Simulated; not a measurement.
# Infrared spectrum of MgO from first principles

MgO (space group P6̄m2, No. 187); a = 2.909 Å and c = 2.657 Å. The modes were computed with PBEsol by linear response. Each line is drawn with a width of 10 cm⁻¹, chosen for the plot; the lines are those of transverse modes, and the longitudinal ones of polar modes lie higher.

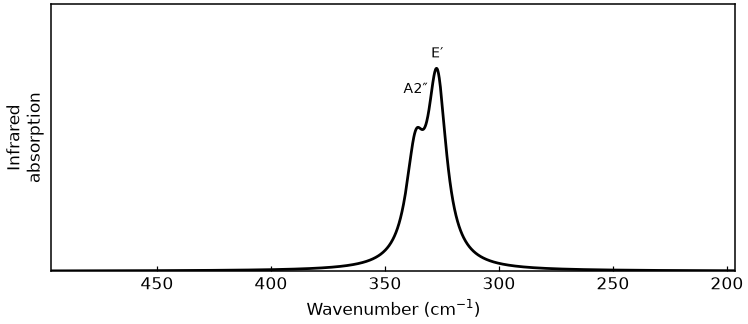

**At which wavenumber is the strongest infrared line?** 327.1 cm⁻¹.

**How many lines does the infrared spectrum show, counting those above 3 % of the strongest?** Two, although there are 3 optical modes at the zone centre.

This is not the usual form of MgO, which has the space group Fm3̄m.

The run (DFPT phonons, PBEsol, MgO, 2 atoms, k-mesh 9×9×8, cutoff 420 eV) took 22 s on 4 threads of Arm Neoverse V1, shared host.
